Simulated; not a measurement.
Single-point calculation, with input and output: Ta16O39 (charge +1) (part 1 of 2)

- system: Ta16O39 (defect cell, 55 atoms in the cell, total charge +1)
- method: DFT PBE, scalar-relativistic, plane waves, PAW, spin-polarised

The structure derives from a Materials Project entry.

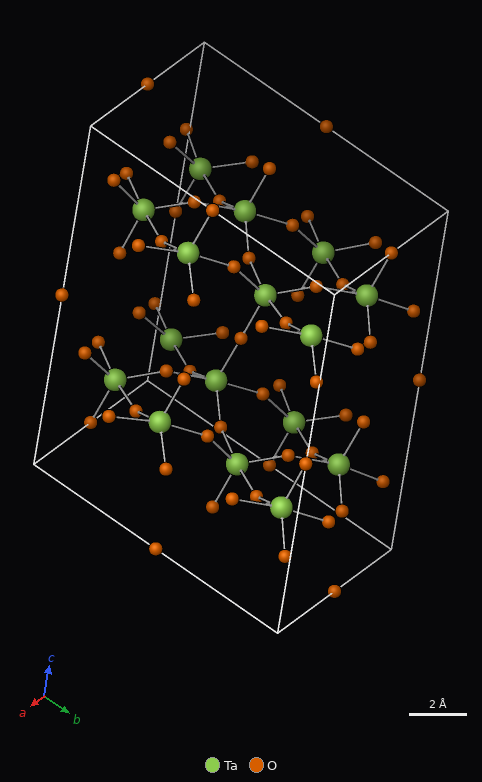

Fig. 1: The structure as given in the input (ball-and-stick view of the cell of the calculation, seen slightly off an axis; bonded neighbours outside the cell are drawn too). An atom can appear more than once, as a periodic image.

## Input
```yaml
crystal:
  lattice:
    - [10.606904, 0.0, 0.0]
    - [0.0, 10.606904, 0.0]
    - [-5.303452, -5.303452, 9.58705]
  atoms:
    - { symbol: Ta, position: [0.0962872292, 0.0966941917, 0.1934227923], spin: 0.2 }
    - { symbol: Ta, position: [0.0996570122, 0.0998150226, 0.7002710023] }
    - { symbol: Ta, position: [0.6032199771, 0.1007503027, 0.7041826411] }
    - { symbol: Ta, position: [0.6005586485, 0.100772317, 0.2012738365] }
    - { symbol: Ta, position: [0.1004345703, 0.60350779, 0.7041797594] }
    - { symbol: Ta, position: [0.1005228813, 0.6008681116, 0.2012980187] }
    - { symbol: Ta, position: [0.6002698392, 0.6006276927, 0.2014745699] }
    - { symbol: Ta, position: [0.5999034238, 0.6000461304, 0.7001624814] }
    - { symbol: Ta, position: [0.3988435295, 0.3993758333, 0.7986887374] }
    - { symbol: Ta, position: [0.3966650987, 0.3968789475, 0.2963276537] }
    - { symbol: Ta, position: [0.9000962014, 0.4003142372, 0.3003405027] }
    - { symbol: Ta, position: [0.8994272373, 0.399489039, 0.799202512] }
    - { symbol: Ta, position: [0.3998786661, 0.9005554932, 0.300340357] }
    - { symbol: Ta, position: [0.3993599402, 0.8995131847, 0.7991842329] }
    - { symbol: Ta, position: [0.9034778528, 0.9038907076, 0.8078917897], spin: 0.2 }
    - { symbol: Ta, position: [0.8993098653, 0.899524678, 0.2964168578] }
    - { symbol: O, position: [-0.0024795589, -0.002097355, 0.4989395702] }
    - { symbol: O, position: [0.4992535613, 0.0020161169, 0.5016308114] }
    - { symbol: O, position: [0.5001835711, 0.0001856014, 0.0002414926] }
    - { symbol: O, position: [0.0014645261, 0.4997092193, 0.5016067256] }
    - { symbol: O, position: [9.16852e-05, 0.5003456905, 0.0002639949] }
    - { symbol: O, position: [0.5000812836, 0.5002041353, 9.94533e-05] }
    - { symbol: O, position: [0.5002311503, 0.5006336231, 0.4988622551] }
    - { symbol: O, position: [0.019759808, 0.2536826106, 0.2732083473], spin: 0.2 }
    - { symbol: O, position: [0.0300233753, 0.2604627351, 0.7841099486] }
    - { symbol: O, position: [0.5304038944, 0.2561642966, 0.7870956436] }
    - { symbol: O, position: [0.5247334716, 0.2552013258, 0.2857493101] }
    - { symbol: O, position: [0.032423427, 0.7643048891, 0.7974446486], spin: 0.2 }
    - { symbol: O, position: [0.0310884672, 0.7616044332, 0.2858926066] }
    - { symbol: O, position: [0.5314813941, 0.7575558427, 0.2888558617] }
    - { symbol: O, position: [0.522748012, 0.7532744816, 0.7838172727] }
    - { symbol: O, position: [0.2534159851, 0.0202967945, 0.2733447699], spin: 0.2 }
    - { symbol: O, position: [0.2604327955, 0.0300759339, 0.7839070937] }
    - { symbol: O, position: [0.7643913491, 0.0325286396, 0.7975492226], spin: 0.2 }
    - { symbol: O, position: [0.7611696194, 0.0313424677, 0.2857497417] }
    - { symbol: O, position: [0.2561352045, 0.5306993795, 0.7873338994] }
    - { symbol: O, position: [0.2548688282, 0.5251186105, 0.2857071904] }
    - { symbol: O, position: [0.7572253342, 0.5319600683, 0.2889761022] }
    - { symbol: O, position: [0.7531339863, 0.5226931842, 0.7837038086] }
    - { symbol: O, position: [-0.0195810218, -0.0196488991, 0.7279250426], spin: 0.2 }
    - { symbol: O, position: [-0.0324068984, -0.0321067623, 0.2033219214], spin: 0.2 }
    - { symbol: O, position: [0.4770566878, -0.0296840393, 0.2166713638] }
    - { symbol: O, position: [0.4753687431, -0.0308483556, 0.7148156792] }
    - { symbol: O, position: [-0.0300585278, 0.4775066727, 0.2167434456] }
    - { symbol: O, position: [-0.0309083561, 0.4751198987, 0.7146105545] }
    - { symbol: O, position: [0.468136536, 0.4682836205, 0.7112737672] }
    - { symbol: O, position: [0.4691044149, 0.4693913393, 0.2127587102] }
    - { symbol: O, position: [0.2357795255, 0.2361784164, 0.2036865459], spin: 0.2 }
    - { symbol: O, position: [0.2423650482, 0.2425824759, 0.7114027629] }
    - { symbol: O, position: [0.7452792883, 0.2388465218, 0.7148254739] }
    - { symbol: O, position: [0.7394581519, 0.2469681645, 0.2165052567] }
    - { symbol: O, position: [0.2388719161, 0.7451781777, 0.7146992341] }
    - { symbol: O, position: [0.2464976592, 0.739936395, 0.2165317196] }
    - { symbol: O, position: [0.7437123926, 0.7440165211, 0.2130408297] }
    - { symbol: O, position: [0.7469189969, 0.7469709753, 0.7279774968], spin: 0.2 }
magnetization:
  spin_polarized: true
total_charge: 1
basis:
  ecutwfc: 420
  fft_grid_basis: typed
kpoints:
  mp_grid: { grid: [1, 1, 1] }
hamiltonian:
  xc: pbe
  pseudopotentials: { kind: paw }
scf:
  occupations: { method: gaussian, width: 0.05 }
output:
  forces: true
  stress: false
  eigenvalues: true
  bader: true
  write_density: true
  volumetric_format: npy
  populations: true
```

Run as:
```bash
dft run input.yaml --threads 8 --pin off --max-ram 16384MiB --backend cpu --events-out ev --progress --plain --runs-dir out
```

## What the program printed
```
Engine: dft, aarch64-unknown-linux-gnu
Pseudopotentials: kind: paw
Pseudopotential: Ta, paw, valence charge 13, recommended cutoff 420 eV (normal), Ta.paw
Pseudopotential: O, paw, valence charge 6, recommended cutoff 420 eV (normal), O.paw
Functional definition: PBE
  parameter kappa = 0.804
  parameter beta = 0.06672455060314922
  exchange = pbe_x(kappa = kappa, mu = beta*pi^2/3)
  correlation = pbe_c(beta = beta)
Crystal: 55 atoms, lattice volume = 1078.605 Å³
Basis set: ecut = 420 eV, 21121 PW (Γ), exchange–correlation on 144×144×180 points (8 copies of the dense FFT grid, shifted against one another)
Bands: 277, of which v1, the nominal top of the filled ones, is band 221 counted from 1 (220 counted from 0)
Symmetry: 1 space group operations
Space group: P1 (ITA 1), of the structure as read, at distance tolerance 1.0e-4 Å
Magnetic group: BNS 1.1 (UNI 1), of the structure as read, at distance tolerance 1.0e-4 Å
k-points: 1
Non-local potential: Ta, projectors of the file, l = 0: 3, l = 1: 2, l = 2: 2, l = 3: 1
Non-local potential: O, projectors of the file, l = 0: 2, l = 1: 2, l = 2: 1
PAW form: soft (Blöchl's): semilocal exchange-correlation on the pseudo side does not see the compensation charge
PAW one-centre angular grid: Ta, 590 points (default); XC on 64 Gauss nodes
PAW one-centre angular grid: O, 110 points (default); XC on 64 Gauss nodes
Initial density: superposition of atomic densities (chi_scale 0.1, normalization cell, long waves kept (reshape's long-wave potential 0.21 eV rms))
Starting moments: Σ|m| = 2 μB on 10 of 55 sites
Initial wavefunctions: pseudopotential atomic-orbital guess
Functional: x = pbe(κ = 0.804, μ = 0.2195149727645171), c = pbe(β = 0.06672455060314922)
SCF iter   1: F=—  HF=-181093.929732 eV  |F-HF|=—  |Δ(HF+E_count)|=         —  Δρ=3.03e-2 (↑3.03e-2 ↓3.01e-2)  dr2=4.17e1  dr2_m=1.95e-1  M=0.872 μB ∫|m|=0.973 μB  β_m=0.30  ethr=3.10e-3  ⟨swp⟩=6.0  Hψ=1869  notcnv=0  defer=45
Mixer restart at iter 1: flushing history
preconditioner: auto → Resta (q_TF=auto, 2.350 Å⁻¹)  ε∞=4.3  [insulator: Δε(μ)=0.107 eV  Ē_g=11.038 eV  σ=0.050 eV  W_gap=0.87  n_scr=226 (ndim 8)  ℏωp=20.0 eV  f_vac=0.217  D(μ)=7.48/eV (n_scr^D=22)  ε∞_Penn≈4.3]
spin=Collinear: Resta preconditioning applied to the charge; magnetization (m = ρ↑ − ρ↓) channel mixes plain (no charge-response kernel on spin).
SCF iter   2: F=—  HF=-181092.296055 eV  |F-HF|=—  |Δ(HF+E_count)|=    1.63e0  Δρ=1.86e-2 (↑1.76e-2 ↓1.86e-2)  dr2=1.36e1  dr2_m=1.42e-1  M=1.000 μB ∫|m|=1.084 μB  β_m=0.44  ethr=3.10e-3  ⟨swp⟩=2.0  Hψ=892  notcnv=0  defer=102
SCF iter   3: F=—  HF=-181099.251316 eV  |F-HF|=—  |Δ(HF+E_count)|=    6.96e0  Δρ=9.62e-3 (↑8.52e-3 ↓9.62e-3)  dr2=4.05e0  dr2_m=4.09e-2  M=1.000 μB ∫|m|=1.075 μB  β_m=0.60  ethr=3.09e-3  ⟨swp⟩=3.0  Hψ=922  notcnv=0  defer=102
SCF iter   4: F=—  HF=-181101.637385 eV  |F-HF|=—  |Δ(HF+E_count)|=    2.39e0  Δρ=3.75e-3 (↑3.75e-3 ↓3.65e-3)  dr2=4.79e-1  dr2_m=5.41e-4  M=1.000 μB ∫|m|=1.050 μB  β_m=0.70  ethr=9.19e-4  ⟨swp⟩=2.5  Hψ=965  notcnv=0  defer=102
SCF iter   5: F=—  HF=-181101.800922 eV  |F-HF|=—  |Δ(HF+E_count)|=   1.64e-1  Δρ=1.13e-3 (↑1.13e-3 ↓1.09e-3)  dr2=1.22e-1  dr2_m=8.23e-5  M=1.000 μB ∫|m|=1.044 μB  β_m=0.73  ethr=1.09e-4  ⟨swp⟩=2.0  Hψ=878  notcnv=0  defer=102
SCF iter   6: F=—  HF=-181101.825844 eV  |F-HF|=—  |Δ(HF+E_count)|=   2.49e-2  Δρ=6.94e-4 (↑6.39e-4 ↓6.94e-4)  dr2=2.54e-2  dr2_m=6.04e-5  M=1.000 μB ∫|m|=1.043 μB  β_m=0.87  ethr=2.77e-5  ⟨swp⟩=2.0  Hψ=874  notcnv=0  defer=102
SCF iter   7: F=—  HF=-181101.850993 eV  |F-HF|=—  |Δ(HF+E_count)|=   2.51e-2  Δρ=6.82e-4 (↑6.68e-4 ↓6.82e-4)  dr2=1.95e-2  dr2_m=8.31e-6  M=1.000 μB ∫|m|=1.044 μB  β_m=0.74  ethr=5.76e-6  ⟨swp⟩=2.0  Hψ=868  notcnv=0  defer=102
SCF iter   8: F=—  HF=-181101.849742 eV  |F-HF|=—  |Δ(HF+E_count)|=   1.25e-3  Δρ=1.40e-4 (↑1.40e-4 ↓1.40e-4)  dr2=1.11e-3  dr2_m=1.24e-6  M=1.000 μB ∫|m|=1.044 μB  β_m=0.76  ethr=4.43e-6  ⟨swp⟩=2.0  Hψ=903  notcnv=0  defer=102
SCF iter   9: F=—  HF=-181101.850695 eV  |F-HF|=—  |Δ(HF+E_count)|=   9.53e-4  Δρ=6.55e-5 (↑6.51e-5 ↓6.55e-5)  dr2=2.16e-4  dr2_m=2.56e-7  M=1.000 μB ∫|m|=1.044 μB  β_m=0.88  ethr=2.51e-7  ⟨swp⟩=2.0  Hψ=1004  notcnv=0  defer=102
SCF iter  10: F=—  HF=-181101.850934 eV  |F-HF|=—  |Δ(HF+E_count)|=   2.40e-4  Δρ=7.15e-5 (↑7.15e-5 ↓7.15e-5)  dr2=2.03e-4  dr2_m=3.37e-8  M=1.000 μB ∫|m|=1.044 μB  β_m=0.69  ethr=4.91e-8  ⟨swp⟩=2.0  Hψ=962  notcnv=0  defer=102
SCF iter  11: F=—  HF=-181101.850911 eV  |F-HF|=—  |Δ(HF+E_count)|=   2.33e-5  Δρ=1.78e-5 (↑1.78e-5 ↓1.76e-5)  dr2=1.27e-5  dr2_m=1.36e-8  M=1.000 μB ∫|m|=1.044 μB  β_m=0.68  ethr=4.60e-8  ⟨swp⟩=2.0  Hψ=861  notcnv=0  defer=102
SCF iter  12: F=—  HF=-181101.850155 eV  |F-HF|=—  |Δ(HF+E_count)|=   7.56e-4  Δρ=8.87e-6 (↑8.67e-6 ↓8.87e-6)  dr2=3.70e-6  dr2_m=3.07e-9  M=1.000 μB ∫|m|=1.044 μB  β_m=0.69  ethr=2.88e-9  ⟨swp⟩=2.0  Hψ=935  notcnv=0  defer=102
SCF iter  13: F=—  HF=-181101.850157 eV  |F-HF|=—  |Δ(HF+E_count)|=   2.03e-6  Δρ=2.83e-6 (↑2.83e-6 ↓2.81e-6)  dr2=4.27e-7  dr2_m=4.94e-10  M=1.000 μB ∫|m|=1.044 μB  β_m=0.69  ethr=8.39e-10  ⟨swp⟩=2.0  Hψ=853  notcnv=0  defer=102
SCF iter  14: F=-181101.850157 eV  HF=-181101.850157 eV  |F-HF|=4.16e-8  |Δ(HF+E_count)|=   2.87e-7  Δρ=1.05e-6 (↑1.05e-6 ↓1.03e-6)  dr2=6.37e-8  dr2_m=9.15e-11  M=1.000 μB ∫|m|=1.044 μB  ethr=2.27e-11  ⟨swp⟩=10.0  Hψ=2871  notcnv=0
SCF 1 converged in 14 iterations: F = -181101.850157 eV  dr2 = 6.37e-8
  greatest PAW one-centre occupation: 1.000 electrons in one spin orbital (limit 2), on the Ta atom at site 6 (counted from 0), in its partial waves of l = 0
```

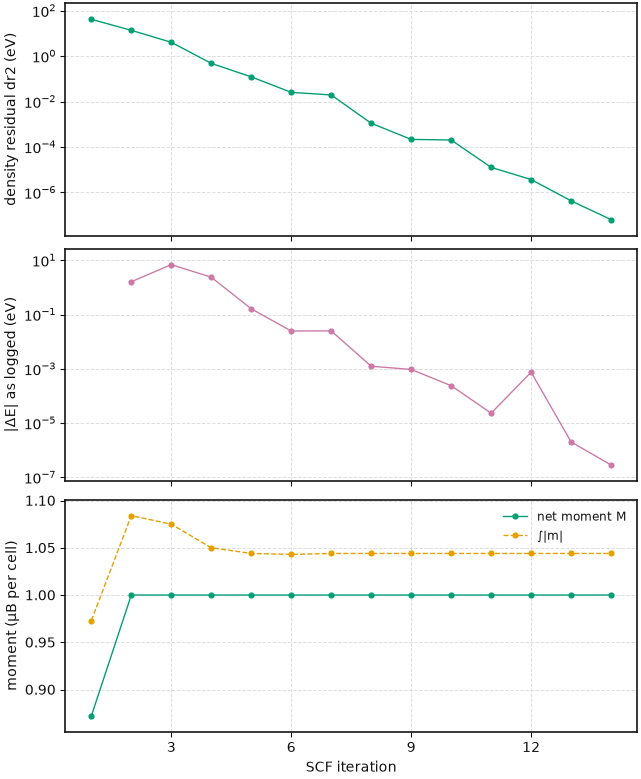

Fig. 2: Convergence of the self-consistent field: density residual dr2, size of the energy change and magnetic moment against the SCF iteration. The residual falls at every step. The net moment goes from 0.9 to 1.0 μB per cell.

```
SCF converged after 14 iterations
Magnetization: 1.0000 μB (221.0000 up, 220.0000 down)
Absolute magnetization: 1.0460 μB (∫|ρ↑−ρ↓|, with the PAW one-centre terms)
Spin contamination: 0.0031 ħ² per cell (⟨S²⟩ above its minimum at these occupations)
Per-site moments (μB) at R_I (Å): [(0.07706311666790172, 0.7883583604904689), (9.997495249316481e-5, 0.7861365563178148), (0.00011101204052307104, 0.7785251953329808), (-6.172753982689738e-5, 0.7864891200857991), (0.0001202509531466453, 0.7797096026156586), (-6.144210617064992e-5, 0.7864620386462607), (-5.337065711495507e-5, 0.7791087762791311), (0.00010688067203890492, 0.7861535009268975), (-5.247770396481231e-5, 0.778933514648865), (0.00012248122990127445, 0.7804350118022612), (0.000101122940594246, 0.7857692610783839), (-6.156089046721269e-5, 0.7861973030496037), (0.00010332184557080631, 0.7858395159892522), (-6.219425296983275e-5, 0.7862122128919067), (0.07695305369896609, 0.7882258197680276), (0.00011017866683957537, 0.7778949243657314), (0.001457622801848435, 0.7962416750472792), (0.001454538810608713, 0.796062329460373), (-1.978869823943114e-5, 0.7950144917919143), (0.0014461530272971961, 0.7959640388976), (-1.97532536483255e-5, 0.7950209246391736), (-0.0003382038776000728, 0.796373571589874), (0.001460976766161242, 0.7961034882297995), (0.009318174725003089, 0.7883583604904689), (0.003008272085610056, 0.7861365563178148), (9.7883074055928e-5, 0.7785251953329808), (0.00081595718917535, 0.7870220499035334), (0.00045003236739903844, 0.798219646658566), (0.0007988850053793099, 0.7870524171517185), (-1.9679681050965565e-5, 0.7791566195062498), (0.003007340704930814, 0.7861535009268975), (0.009330737401624909, 0.7886048801432436), (0.0030572161108162283, 0.7864736586859962), (0.00016510758329584812, 0.8000098062591556), (0.0008077594724295323, 0.7864891200857991), (0.00011662370269740483, 0.7797096026156586), (0.0008179325336443936, 0.7864620386462607), (-2.0765810621133263e-5, 0.7791087762791311), (0.003040877003528823, 0.7865328481583711), (0.009338291992454848, 0.7882258197680276), (0.00015739588791984066, 0.8004850878952037), (0.0030744194736010283, 0.7867897250624476), (0.0008082911721848962, 0.7862122128919067), (0.003066569569364097, 0.7867403560558022), (0.0008088564171295376, 0.7861973030496037), (-2.588636000534338e-5, 0.778933514648865), (0.00012625368397364898, 0.7804350118022612), (0.0006520310570294755, 0.7974574099100022), (-3.113436384495004e-5, 0.7797334945955211), (0.00080247738887438, 0.7873497746450868), (0.003023234000544744, 0.7857692610783839), (0.0008103615432261399, 0.7872934129000583), (0.003012920808628048, 0.7858395159892522), (0.00010539045655461499, 0.7778949243657314), (0.009414665414396898, 0.7886976314243346)]
Free energy (F): -181101.850157 eV
Harris-Foulkes:  -181101.850157 eV  (|F-HF|=4.16e-8)
Internal energy: -181101.850157 eV  (E = F + TS)
E sigma→0 (E₀):  -181101.850157 eV
Fermi energy:    3.637976 eV
--- Per-component energies (eV) ---
  E_band       = -5991.875711
  E_kinetic    = 12513.867580
  E_local      = -43962.908169  (includes V_loc(G=0)·N_el)
  E_nonlocal   = 2094.611995
  E_hartree    = 16698.794703
  E_xc         = -6304.603821
  E_vxc        = -6842.046207  (∫ρ·V_xc dr)
  E_paw        = -140504.684747  (= ΣΔE_a)
  E_vpaw       = -3193.089078  (= ΣTr[D̂ρ^β])
  E_aug_tail   = 0.097530  (compensation charges beyond the density's cutoff)
  E_ewald      = -21637.025228
  E_smearing   = -0.000000  (= −TS)
  E_closure    = 0.000000  (closes the sum)
  E_deformation_potential = 10.890018  (in the stress; not in F)
  Σ components = -181101.850157   (vs F -181101.850157, Δ=0.00e0)
```

The run behind this (55 atoms in its input) took 83 s on 8 threads of Arm Neoverse V2, with a peak memory of 2 GiB. The host was shared, and the program was a development build.
